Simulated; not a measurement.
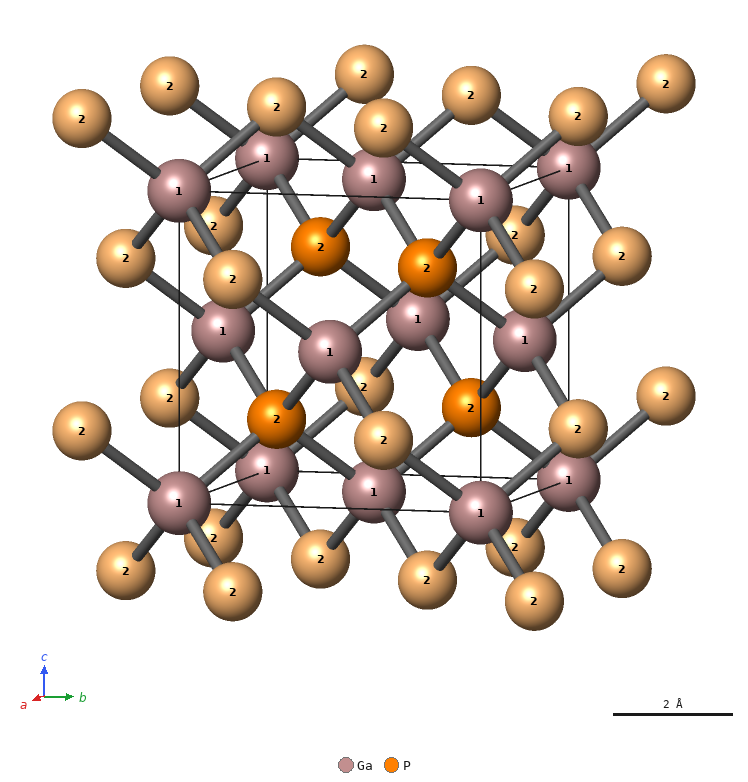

The input geometry (ball-and-stick view of the cell 4 times as large as that of the calculation, set on its symmetry axes, seen slightly off an axis; neighbours outside the cell are drawn fainter; atoms are numbered from 1 in the order of the input).

GaP: single-point calculation

The run: single-point calculation of GaP (F-43m, 2 atoms in the cell). Method and program: DFT, PBE, plane waves, PAW, no spin polarisation.

The structure derives from an entry of the Crystallography Open Database. Figures and captions count atoms from 1; the log counts them from 0 in places.

### Input
```yaml
crystal:
  lattice:
    - [0.0, 2.6449273924, 2.6449273924]
    - [2.6449273924, 0.0, 2.6449273924]
    - [2.6449273924, 2.6449273924, 0.0]
  atoms:
    - { symbol: Ga, position: [0.0, 0.0, 0.0] }
    - { symbol: P, position: [0.25, 0.25, 0.25] }
basis:
  ecutwfc: 240.0
kpoints:
  mp_grid: { grid: [8, 8, 8] }
hamiltonian:
  xc: pbe
scf:
  occupations: { method: fixed }
output:
  forces: true
  stress: true
  eigenvalues: true
  write_density: true
  write_potential: true
  elf: true
  volumetric_format: npy
```

Launch command:
```bash
dft run input.yaml --threads 1 --pin off --max-ram 2560MiB --backend cpu --events-out ev --progress --plain --runs-dir out
```

### What the program printed
```
Warning: basis.ecutwfc = 240 eV is below the records' recommended 420 eV, and the density's cutoff is lower with it unless basis.ecutrho_ratio is high enough to keep the records' density cutoff: compare with a run at a higher cutoff
Engine: dft, x86_64-unknown-linux-gnu
Pseudopotentials: kind: paw
Pseudopotential: Ga, paw, valence charge 13, recommended cutoff 420 eV (normal), Ga.paw
Pseudopotential: P, paw, valence charge 5, recommended cutoff 420 eV (normal), P.paw
Functional definition: PBE
  parameter kappa = 0.804
  parameter beta = 0.06672455060314922
  exchange = pbe_x(kappa = kappa, mu = beta*pi^2/3)
  correlation = pbe_c(beta = beta)
Crystal: 2 atoms, lattice volume = 37.006 Å³
Basis set: ecut = 240 eV, 331 PW (Γ), exchange–correlation on 40×40×40 points (8 copies of the dense FFT grid, shifted against one another)
Bands: 13, of which v1, the nominal top of the filled ones, is band 9 counted from 1 (8 counted from 0)
Symmetry: 24 space group operations
Space group: F-43m (ITA 216), of the structure as read, at distance tolerance 3.3e-5 Å
k-points: 29 of 512 (time reversal used)
Non-local potential: Ga, projectors of the file, l = 0: 2, l = 1: 2, l = 2: 3, l = 3: 1
Non-local potential: P, projectors of the file, l = 0: 2, l = 1: 2, l = 2: 2
PAW form: soft (Blöchl's): semilocal exchange-correlation on the pseudo side does not see the compensation charge
PAW one-centre angular grid: Ga, 590 points (default); XC on 64 Gauss nodes
PAW one-centre angular grid: P, 110 points (default); XC on 64 Gauss nodes
Initial density: superposition of atomic densities (neutral atoms: chi_scale 0, normalization atom), corrected by the library's trained network
Initial wavefunctions: pseudopotential atomic-orbital guess
Functional: x = pbe(κ = 0.804, μ = 0.2195149727645171), c = pbe(β = 0.06672455060314922)
SCF iter   1: F=—  HF=-4537.572297 eV  |F-HF|=—  |Δ(HF+E_count)|=         —  Δρ=1.33e-2  dr2=2.63e-2  ethr=1.77e-3  ⟨swp⟩=5.2  Hψ=1914  notcnv=0  defer=51
preconditioner: auto → none  [insulator: Δε(μ)=1.473 eV  Ē_g=15.896 eV  n_scr=14 (ndim 8)  ℏωp=25.9 eV  f_vac=0.015  ε∞_Penn≈3.7]
SCF iter   2: F=—  HF=-4537.291626 eV  |F-HF|=—  |Δ(HF+E_count)|=   2.81e-1  Δρ=1.58e-2  dr2=6.24e-2  ethr=1.46e-4  ⟨swp⟩=3.8  Hψ=1167  notcnv=0  defer=56
SCF iter   3: F=—  HF=-4537.278020 eV  |F-HF|=—  |Δ(HF+E_count)|=   1.36e-2  Δρ=5.45e-3  dr2=5.33e-3  ethr=1.46e-4  ⟨swp⟩=3.3  Hψ=700  notcnv=0  defer=53
SCF iter   4: F=—  HF=-4537.276861 eV  |F-HF|=—  |Δ(HF+E_count)|=   1.16e-3  Δρ=1.26e-3  dr2=9.07e-4  ethr=2.96e-5  ⟨swp⟩=2.5  Hψ=717  notcnv=0  defer=57
SCF iter   5: F=—  HF=-4537.276540 eV  |F-HF|=—  |Δ(HF+E_count)|=   3.21e-4  Δρ=1.74e-4  dr2=9.02e-6  ethr=5.04e-6  ⟨swp⟩=2.2  Hψ=558  notcnv=0  defer=57
SCF iter   6: F=—  HF=-4537.276560 eV  |F-HF|=—  |Δ(HF+E_count)|=   2.04e-5  Δρ=2.30e-5  dr2=1.47e-7  ethr=5.01e-8  ⟨swp⟩=2.8  Hψ=539  notcnv=0  defer=44
SCF iter   7: F=-4537.276560 eV  HF=-4537.276560 eV  |F-HF|=4.96e-9  |Δ(HF+E_count)|=   2.85e-8  Δρ=3.35e-6  dr2=6.09e-9  ethr=5.56e-10  ⟨swp⟩=11.8  Hψ=2800  notcnv=0
SCF 1 converged in 7 iterations: F = -4537.276560 eV  dr2 = 6.09e-9
  greatest PAW one-centre occupation: 0.992 electrons in one spin orbital (limit 2), on the Ga atom at site 0 (counted from 0), in its partial waves of l = 2
```

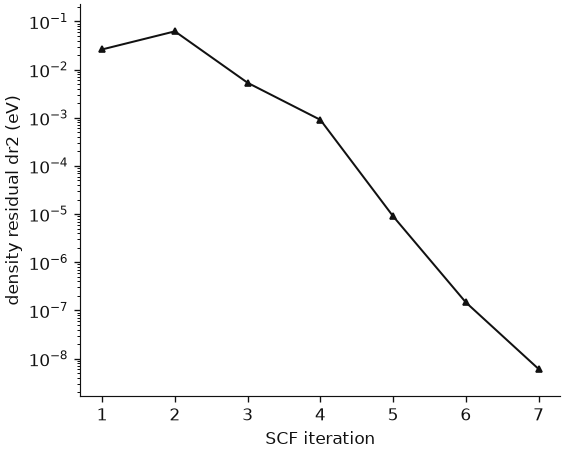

Convergence of the self-consistent field: density residual dr2 against the SCF iteration. The residual comes down, with one marked jump up, by a factor of about 2.5, at step 2.

```
SCF converged after 7 iterations
Free energy (F): -4537.276560 eV
Harris-Foulkes:  -4537.276560 eV  (|F-HF|=4.96e-9)
Internal energy: -4537.276560 eV  (E = F + TS)
E sigma→0 (E₀):  -4537.276560 eV
Fermi energy:    8.222407 eV
--- Per-component energies (eV) ---
  E_band       = -55.174433
  E_kinetic    = 190.304562
  E_local      = -2147.793626  (includes V_loc(G=0)·N_el)
  E_nonlocal   = 480.204489
  E_hartree    = 1002.235045
  E_xc         = -131.975020
  E_vxc        = -120.579506  (∫ρ·V_xc dr)
  E_paw        = -2577.702444  (= ΣΔE_a)
  E_vpaw       = -461.740453  (= ΣTr[D̂ρ^β])
  E_aug_tail   = -0.041500  (compensation charges beyond the density's cutoff)
  E_ewald      = -1352.508066
  E_smearing   = -0.000000  (= −TS)
  E_closure    = 0.000000  (closes the sum)
  Σ components = -4537.276560   (vs F -4537.276560, Δ=0.00e0)
--- Forces (eV/Å), atoms counted from 1 ---
  atom   1  Ga     0.00000000    -0.00000000     0.00000000
  atom   2  P     -0.00000000     0.00000000     0.00000000
  max |Σ_I F_I| component: 5.55e-17 eV/Å
--- Stress (GPa, compression-positive) ---
       12.881335      -0.000000      -0.000000
        0.000000      12.881335       0.000000
       -0.000000       0.000000      12.881335
  P = ⅓ Tr σ = 12.8813 GPa (128.813 kbar)
--- Band table (eV; the first three rows and the last of 29) ---
  k-point 0: bands = ["-7.8794", "-7.8794", "-7.8794", "-7.7768", "-7.7768", "-4.9374", "8.2224", "8.2224", "8.2224", "10.8673", "12.1094", "12.1094", "12.1094"]
  k-point 1: bands = ["-7.8513", "-7.8513", "-7.8270", "-7.7303", "-7.7303", "-4.7125", "6.5789", "7.9665", "7.9665", "11.1930", "12.5054", "12.5054", "12.9984"]
  k-point 2: bands = ["-7.8571", "-7.7949", "-7.7949", "-7.6931", "-7.6931", "-4.0817", "4.1460", "7.4906", "7.4906", "10.7273", "13.0478", "13.0478", "15.1031"]
  k-point 28: bands = ["-7.8604", "-7.7382", "-7.7267", "-7.7014", "-7.6867", "-1.4265", "1.2642", "4.2195", "4.3676", "13.0233", "13.4712", "14.4034", "14.6668"]
```

### Results in brief

```tsv
quantity	value
outcome	converged
space group (tolerance 0.01 Å)	F-43m (216)
electrons treated	18
free energy	−4537.2766 eV
Fermi energy	8.222 eV
gap on the k-point mesh	1.51 eV
pressure	12.88 GPa
largest force (length of the vector)	under 0.001 eV/Å
hardware	1 thread of AMD EPYC (Zen 3), 24 GiB of memory available, shared host
wall time	0.94 s
peak memory	0.33 GiB
```

### Remarks

Settings chosen away from the usual ones: volume x 0.88. These settings are looser than, or depart from, a standard set-up, so the numbers are not reference values for this system. Warnings of the run: the cutoff is below the recommended one.
